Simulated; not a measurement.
**Run report: Mg6O7, geometry relaxation (part 3 of 3)**

Continued. System: Mg6O7 (slab, 26 atoms in the cell). Method: DFT LDA, scalar-relativistic, plane waves, PAW, PAW set soft_1, spin-polarised; cutoff 420 eV, 2×2×1 k-mesh, Gaussian smearing of 0.05 eV, collinear spins. The structure derives from an entry of the Crystallography Open Database. The input holds or restrains some coordinates. It belongs to a series of runs on one base structure; here: end point A relaxed.

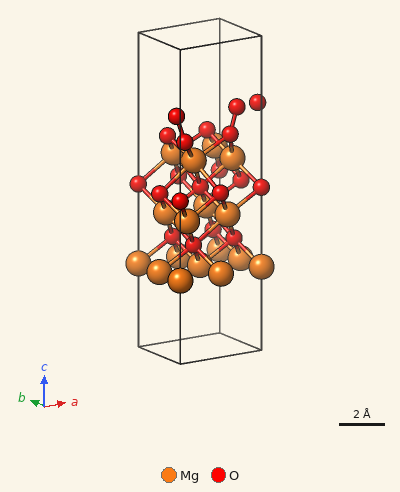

Fig. 1: The geometry at step 10 of the log (ball-and-stick view of the cell of the calculation, with the vacuum cut short, seen slightly off an axis).

Output, continued:
```
  k-point 2 ↑: bands = ["-72.5204", "-72.5137", "-72.4976", "-72.4974", "-71.5897", "-71.4472", "-71.4440", "-71.4335", "-71.2104", "-70.6704", "-70.0997", "-70.0974", "-40.0119", "-40.0079", "-39.9836", "-39.9776", "-39.9594", "-39.9593", "-39.9314", "-39.9287", "-39.9215", "-39.9140", "-39.8963", "-39.8958", "-39.0660", "-39.0492", "-39.0197", "-38.9442", "-38.9160", "-38.9062", "-38.8984", "-38.8959", "-38.8793", "-38.8736", "-38.8630", "-38.8579", "-38.7310", "-38.6791", "-38.5534", "-38.1855", "-38.1467", "-38.0497", "-37.6223", "-37.6189", "-37.5274", "-37.5086", "-37.5052", "-37.5025", "-24.4093", "-22.6813", "-17.2204", "-17.2089", "-16.5453", "-16.5276", "-16.1995", "-16.1969", "-15.6261", "-15.6186", "-14.7859", "-13.1715", "-13.0830", "-12.1556", "-8.2195", "-6.2007", "-5.4735", "-5.3429", "-4.6175", "-4.5905", "-4.3849", "-4.3761", "-4.1882", "-3.9091", "-3.8648", "-3.5666", "-3.5577", "-3.1906", "-3.1798", "-3.0638", "-2.6453", "-2.6221", "-2.4988", "-2.3942", "-1.9701", "-1.9389", "-1.8799", "-1.8285", "-1.8121", "-1.7916", "-1.4067", "-1.3912", "-0.6463", "-0.4858", "-0.4435", "0.1505", "0.8102", "0.9383", "1.0499", "1.3445", "1.4942", "1.6424", "1.7745", "1.7815", "2.1810", "3.7507", "3.9983", "3.9995", "7.1850", "7.4902", "7.7041", "7.8902", "8.0752", "8.0866", "8.8702", "9.0701", "9.6006", "9.6422", "9.6728", "9.8756", "10.1131", "10.3562", "10.5332", "10.6860", "10.8811", "11.0071", "11.0663", "11.1430", "11.3847", "11.5127", "11.6564"]
  k-point 3 ↓: bands = ["-72.5204", "-72.5137", "-72.4977", "-72.4974", "-71.5897", "-71.4461", "-71.4451", "-71.4333", "-71.2101", "-70.6708", "-70.1051", "-70.1028", "-40.0119", "-40.0079", "-39.9836", "-39.9776", "-39.9594", "-39.9593", "-39.9315", "-39.9287", "-39.9215", "-39.9140", "-39.8963", "-39.8958", "-39.0662", "-39.0491", "-39.0197", "-38.9430", "-38.9140", "-38.9081", "-38.9003", "-38.8958", "-38.8776", "-38.8756", "-38.8625", "-38.8570", "-38.7321", "-38.6784", "-38.5532", "-38.1877", "-38.1465", "-38.0501", "-37.6285", "-37.6253", "-37.5371", "-37.5184", "-37.5110", "-37.5079", "-24.7073", "-22.9704", "-17.2209", "-17.2086", "-16.5455", "-16.5275", "-16.2045", "-16.2033", "-15.6278", "-15.6208", "-15.0987", "-13.5944", "-13.5184", "-12.5103", "-8.4299", "-6.4206", "-5.9811", "-5.6169", "-4.7169", "-4.6041", "-4.5855", "-4.3884", "-4.3652", "-3.9116", "-3.8740", "-3.5690", "-3.5606", "-3.2373", "-3.1952", "-3.1794", "-2.6488", "-2.6262", "-2.5159", "-2.4182", "-2.0024", "-1.9618", "-1.8963", "-1.8622", "-1.8253", "-1.8059", "-1.4070", "-1.3907", "-0.8245", "-0.4878", "-0.4496", "-0.3866", "0.3516", "0.4033", "0.5713", "0.9942", "1.2447", "1.3673", "1.5273", "1.7669", "1.7693", "3.4353", "3.9980", "3.9991", "7.0161", "7.4242", "7.6888", "7.8279", "8.0740", "8.0848", "8.8423", "9.0232", "9.5888", "9.6357", "9.6567", "9.8594", "10.0876", "10.3202", "10.5125", "10.6650", "10.8614", "10.9799", "11.0521", "11.1328", "11.3427", "11.4710", "11.6224"]
--- Relaxed structure (14 steps of the walk, 14 accepted, 0 SCFs on fresh bases) ---
  F+E_penalty+E_count = -30605.23183707 eV   max|allowed force component| = 2.645e-2 eV/Å
  atoms:
    - { symbol: Mg, position: [0.0, 0.0, 0.0597052] }
    - { symbol: O, position: [0.3333333, 0.8333333000000002, 0.12835379999999996] }
    - { symbol: Mg, position: [5.551115123125783e-17, 0.5, 0.0597052] }
    - { symbol: O, position: [0.33333329999999994, 0.3333333, 0.12835379999999996] }
    - { symbol: Mg, position: [0.5, 0.0, 0.0597052] }
    - { symbol: O, position: [0.8333333, 0.8333333000000002, 0.12835379999999996] }
    - { symbol: Mg, position: [0.5, 0.5, 0.0597052] }
    - { symbol: O, position: [0.8333333, 0.3333333, 0.12835379999999996] }
    - { symbol: Mg, position: [0.6650957993012669, 0.6699486280974591, 0.2071794907167238] }
    - { symbol: O, position: [0.003580035610906418, 0.4957051903321409, 0.2723118173209333] }
    - { symbol: Mg, position: [0.666670740460554, 0.16526179556483672, 0.20673317692390417] }
    - { symbol: O, position: [0.9982162608120844, 0.0034848172368036603, 0.2756843212353078] }
    - { symbol: Mg, position: [0.16665907933018587, 0.6667674311547723, 0.20748406589833968] }
    - { symbol: O, position: [0.5009042740364678, 0.49579465591887656, 0.2723232192342371] }
    - { symbol: Mg, position: [0.16812170268676618, 0.1652631192919357, 0.20675448908695077] }
    - { symbol: O, position: [0.49681441553881245, 0.006688018490064283, 0.27840746969630836] }
    - { symbol: Mg, position: [0.3358902990522211, 0.3283166449161898, 0.3564164800909722] }
    - { symbol: O, position: [0.7041412794458237, 0.1606538264421386, 0.4237982555937919] }
    - { symbol: Mg, position: [0.33547829553602465, 0.8167796325488937, 0.3566768329296696] }
    - { symbol: O, position: [0.6675966853543165, 0.6650798506076733, 0.4126222736549787] }
    - { symbol: Mg, position: [0.8226190670994122, 0.35471065257380574, 0.3453921200791562] }
    - { symbol: O, position: [0.1340199382742921, 0.16200360377667694, 0.42355238476355006] }
    - { symbol: Mg, position: [0.8484392492856971, 0.8161606882582254, 0.3566547638809086] }
    - { symbol: O, position: [0.1774116645118708, 0.64585950344361, 0.41568122589285317] }
    - { symbol: O, position: [0.05808112257678291, 0.16934674300312094, 0.49589664895396596] }
    - { symbol: O, position: [-0.22690130274202408, 0.16842294783638803, 0.4960442089856468] }
```

Trajectory as extended XYZ (Å, eV, eV/Å), 4 of the 14 frames kept, from step=1 to step=14:
```
26
Lattice="5.6328 0.0000 0.0000 2.8164 4.8782 0.0000 0.0000 0.0000 16.7490" Properties=species:S:1:pos:R:3:forces:R:3 step=1 energy=-30602.15778
Mg    0.0000    0.0000    1.0000    0.0036   0.0053  -1.0075
O     4.2246    4.0651    2.1498    0.0197   0.0196  -1.0692
Mg    1.4082    2.4391    1.0000   -0.0015  -0.0068  -1.0072
O     2.8164    1.6261    2.1498   -0.0116  -0.0208  -1.1165
Mg    2.8164    0.0000    1.0000   -0.0041   0.0035  -1.0159
O     7.0410    4.0651    2.1498   -0.0177   0.0037  -1.0097
Mg    4.2246    2.4391    1.0000    0.0014  -0.0026  -0.9984
O     5.6328    1.6261    2.1498    0.0104  -0.0030  -1.1226
Mg    5.6328    3.2521    3.2996   -0.0474  -0.0869   1.7364
O     1.4082    2.4391    4.4494    0.0708  -0.4775  -1.6551
Mg    4.2246    0.8130    3.2996    0.0503   0.0859   1.6512
O     5.6328    0.0000    4.4494    0.2184   0.2464  -1.7405
Mg    2.8164    3.2521    3.2996    0.0489  -0.0286   1.7460
O     4.2246    2.4391    4.4494   -0.0764  -0.1990  -1.9229
Mg    1.4082    0.8130    3.2996   -0.0499   0.0303   1.5265
O     2.8164    0.0000    4.4494   -0.1930   0.4236  -1.3710
Mg    2.8164    1.6261    5.5992    0.5440   0.8965   3.0117
O     4.2246    0.8130    6.7490    0.3472   0.6584  -0.4122
Mg    4.2246    4.0651    5.5992    0.0265  -1.1670   2.6799
O     5.6328    3.2521    6.7490   -0.0609  -0.0837  -0.9638
Mg    5.6328    1.6261    5.5992   -0.6930   0.9642   2.3431
O     1.4082    0.8130    6.7490   -0.1390  -0.6946  -0.4597
Mg    7.0410    4.0651    5.5992    0.0525  -0.3999   3.1240
O     2.8164    3.2521    6.7490    0.2311  -0.3191  -0.9820
O     0.9885    0.6634    8.0290   -2.1104   0.8359   0.3918
O    -0.2691    0.2624    8.0790    1.7805  -0.6838  -0.3559
26
Lattice="5.6328 0.0000 0.0000 2.8164 4.8782 0.0000 0.0000 0.0000 16.7490" Properties=species:S:1:pos:R:3:forces:R:3 step=5 energy=-30604.73137
Mg    0.0000    0.0000    1.0000   -0.0027   0.0016  -0.0413
O     4.2246    4.0651    2.1498    0.0946   0.0285   0.3401
Mg    1.4082    2.4391    1.0000   -0.0027  -0.0011  -0.0203
O     2.8164    1.6261    2.1498    0.0110  -0.1054   0.1760
Mg    2.8164    0.0000    1.0000    0.0026   0.0013  -0.0928
O     7.0410    4.0651    2.1498   -0.0791   0.0396   0.3152
Mg    4.2246    2.4391    1.0000    0.0064  -0.0036  -0.0149
O     5.6328    1.6261    2.1498    0.0043  -0.0003   0.0909
Mg    5.6415    3.2633    3.5052   -0.0166  -0.0085  -0.1338
O     1.4206    2.4251    4.5890   -0.0049   0.0454   0.0126
Mg    4.2204    0.8013    3.5021    0.0004   0.0001  -0.1665
O     5.6367    0.0047    4.6058   -0.0448   0.0074   0.1318
Mg    2.8173    3.2487    3.5096    0.0239  -0.0042  -0.1179
O     4.2270    2.4173    4.5895   -0.0073  -0.0065   0.1364
Mg    1.4153    0.8052    3.4982    0.0070   0.0100  -0.1111
O     2.8153    0.0164    4.6823    0.0683   0.0265   0.0518
Mg    2.8138    1.6044    6.0455   -0.0786   0.0298  -0.0216
O     4.3575    0.8677    7.0987   -0.2245  -0.2932  -0.5193
Mg    4.2217    3.9811    5.9970   -0.0153   0.1285   0.0377
O     5.6620    3.2207    6.9836   -0.1133   0.1059  -0.1591
Mg    5.6489    1.6976    5.8345    0.2090  -0.0627  -0.0855
O     1.3344    0.7764    7.0086   -0.5993  -0.1133   0.5087
Mg    7.0778    4.0425    6.0440    0.0425  -0.1691  -0.2658
O     2.8413    3.1858    7.0097   -0.0589   0.1859  -0.0004
O     0.5973    1.0403    8.2312    1.2841   0.1126  -0.2703
O    -0.5592    0.4168    8.1945   -0.5058   0.0447   0.2188
26
Lattice="5.6328 0.0000 0.0000 2.8164 4.8782 0.0000 0.0000 0.0000 16.7490" Properties=species:S:1:pos:R:3:forces:R:3 step=10 energy=-30605.20126
Mg    0.0000    0.0000    1.0000   -0.0037   0.0279  -0.3784
O     4.2246    4.0651    2.1498    0.0656   0.0570   0.5366
Mg    1.4082    2.4391    1.0000   -0.0111  -0.0210  -0.3426
O     2.8164    1.6261    2.1498    0.0086  -0.0953   0.2857
Mg    2.8164    0.0000    1.0000    0.0037   0.0197  -0.4297
O     7.0410    4.0651    2.1498   -0.0641   0.0678   0.5310
Mg    4.2246    2.4391    1.0000    0.0112  -0.0264  -0.3477
O     5.6328    1.6261    2.1498   -0.0074  -0.0224   0.2661
Mg    5.6312    3.2675    3.4730    0.0275  -0.0068  -0.0433
O     1.4160    2.4234    4.5607   -0.0162  -0.0396   0.0327
Mg    4.2183    0.8070    3.4672    0.0252  -0.0232  -0.0593
O     5.6377    0.0168    4.6148   -0.0591  -0.0124   0.0169
Mg    2.8182    3.2508    3.4769   -0.0218   0.0272  -0.0286
O     4.2170    2.4186    4.5643    0.0077  -0.0290   0.0400
Mg    1.4147    0.8078    3.4647   -0.0141   0.0091  -0.0247
O     2.8149    0.0324    4.6686    0.0223   0.0210   0.0370
Mg    2.8063    1.6003    5.9969   -0.1039   0.0346  -0.0576
O     4.3996    0.8074    7.0965   -0.0529  -0.1780  -0.4801
Mg    4.1970    3.9717    5.9739   -0.0225  -0.0071   0.1301
O     5.6454    3.2313    6.9210   -0.0055   0.0365  -0.1484
Mg    5.6312    1.7167    5.7843    0.1270   0.1245  -0.0003
O     1.2100    0.7675    7.0914   -0.1550   0.1816   0.4266
Mg    7.0752    3.9943    5.9648    0.0170  -0.1737   0.1089
O     2.8139    3.1580    6.9737   -0.0635   0.1035  -0.1168
O     0.7613    0.8803    8.3062    0.4358  -0.1616  -0.5701
O    -0.8002    0.7756    8.2913   -0.1503   0.0858   0.6138
26
Lattice="5.6328 0.0000 0.0000 2.8164 4.8782 0.0000 0.0000 0.0000 16.7490" Properties=species:S:1:pos:R:3:forces:R:3 step=14 energy=-30605.23184
Mg    0.0000    0.0000    1.0000    0.0003   0.0268  -0.3999
O     4.2246    4.0651    2.1498    0.0557   0.0587   0.5250
Mg    1.4082    2.4391    1.0000   -0.0067  -0.0257  -0.3570
O     2.8164    1.6261    2.1498    0.0005  -0.0875   0.2660
Mg    2.8164    0.0000    1.0000   -0.0003   0.0244  -0.4414
O     7.0410    4.0651    2.1498   -0.0541   0.0578   0.5239
Mg    4.2246    2.4391    1.0000    0.0069  -0.0253  -0.3569
O     5.6328    1.6261    2.1498    0.0013  -0.0253   0.2586
Mg    5.6332    3.2681    3.4700   -0.0011  -0.0046   0.0039
O     1.4163    2.4181    4.5609   -0.0029   0.0022   0.0015
Mg    4.2207    0.8062    3.4626   -0.0024  -0.0025  -0.0077
O     5.6326    0.0170    4.6174    0.0070   0.0044   0.0018
Mg    2.8166    3.2526    3.4751    0.0037   0.0017  -0.0039
O     4.2179    2.4186    4.5611   -0.0056   0.0018  -0.0054
Mg    1.4124    0.8062    3.4629    0.0036  -0.0084  -0.0119
O     2.8173    0.0326    4.6630   -0.0076   0.0045  -0.0020
Mg    2.8167    1.6016    5.9696    0.0073   0.0064   0.0033
O     4.4188    0.7837    7.0982   -0.0022   0.0129  -0.0045
Mg    4.1901    3.9844    5.9740    0.0164  -0.0132   0.0151
O     5.6336    3.2444    6.9110   -0.0090  -0.0066  -0.0041
Mg    5.6327    1.7303    5.7850   -0.0194   0.0099   0.0035
O     1.2112    0.7903    7.0941    0.0177  -0.0264   0.0125
Mg    7.0777    3.9814    5.9736   -0.0168   0.0050   0.0111
O     2.8183    3.1506    6.9622    0.0002   0.0008  -0.0125
O     0.8041    0.8261    8.3058    0.0147   0.0034  -0.0010
O    -0.8037    0.8216    8.3082   -0.0071   0.0048  -0.0184
```

The run was set up as follows.

Input file:
```yaml
crystal:
  lattice:
    - [5.632813, 0.0, 0.0]
    - [2.816406, 4.878159, 0.0]
    - [0.0, 0.0, 16.748965]
  atoms:
    - { symbol: Mg, position: [0.0, 0.0, 0.0597052] }
    - { symbol: O, position: [0.3333333, 0.8333333, 0.1283538] }
    - { symbol: Mg, position: [0.0, 0.5, 0.0597052] }
    - { symbol: O, position: [0.3333333, 0.3333333, 0.1283538] }
    - { symbol: Mg, position: [0.5, 0.0, 0.0597052] }
    - { symbol: O, position: [0.8333333, 0.8333333, 0.1283538] }
    - { symbol: Mg, position: [0.5, 0.5, 0.0597052] }
    - { symbol: O, position: [0.8333333, 0.3333333, 0.1283538] }
    - { symbol: Mg, position: [0.6666667, 0.6666667, 0.1970024] }
    - { symbol: O, position: [0.0, 0.5, 0.265651] }
    - { symbol: Mg, position: [0.6666667, 0.1666667, 0.1970024] }
    - { symbol: O, position: [1.0, 0.0, 0.265651] }
    - { symbol: Mg, position: [0.1666667, 0.6666667, 0.1970024] }
    - { symbol: O, position: [0.5, 0.5, 0.265651] }
    - { symbol: Mg, position: [0.1666667, 0.1666667, 0.1970024] }
    - { symbol: O, position: [0.5, 0.0, 0.265651] }
    - { symbol: Mg, position: [0.3333333, 0.3333333, 0.3342996] }
    - { symbol: O, position: [0.6666667, 0.1666667, 0.4029482] }
    - { symbol: Mg, position: [0.3333333, 0.8333333, 0.3342996] }
    - { symbol: O, position: [0.6666667, 0.6666667, 0.4029482] }
    - { symbol: Mg, position: [0.8333333, 0.3333333, 0.3342996] }
    - { symbol: O, position: [0.1666667, 0.1666667, 0.4029482] }
    - { symbol: Mg, position: [0.8333333, 0.8333333, 0.3342996] }
    - { symbol: O, position: [0.1666667, 0.6666667, 0.4029482] }
    - { symbol: O, position: [0.1074957, 0.1359878, 0.4793708], spin: 1.0 }
    - { symbol: O, position: [-0.0746723, 0.053789, 0.4823561] }
magnetization:
  spin_polarized: true
basis:
  ecutwfc: 420.0
kpoints:
  mp_grid: { grid: [2, 2, 1] }
hamiltonian:
  xc: lda
  pseudopotentials: { kind: paw, paw: { folder: soft_1 } }
scf:
  occupations: { method: gaussian, width: 0.05 }
  lower_state_search: "off"
relax:
  f_tol: 0.03
  max_steps: 60
  adjacent_minimum: "off"
  constraints: [{ sites: [0, 1, 2, 3, 4, 5, 6, 7] }]
```

Launch command:
```bash
dft run input.yaml --threads 4 --pin off --max-ram 10240MiB --backend cpu --events-out ev --progress --plain --runs-dir out
```

Key numbers:

- outcome: converged under the restraints of the input
- electrons treated: 204
- free energy: −30605.2318 eV
- Fermi energy: 1.893 eV
- net moment of the cell: −1.50 μB
- integrated absolute moment: 1.58 μB
- final volume: 460.22 Å³
- largest force (length of the vector) at the end, held atoms and coordinates included: 0.531 eV/Å
- hardware: 4 threads of Intel Xeon (Granite Rapids), 32 GiB of memory available, shared host
- wall time: 2 min (CPU time 7.5 min)
- peak memory: 1.9 GiB

Remarks:

The electronic state found may not be the lowest one. Notes on the run: the PAW datasets were made with another functional. The k-point mesh may be coarse for a cell of this size, so the results may not be converged.
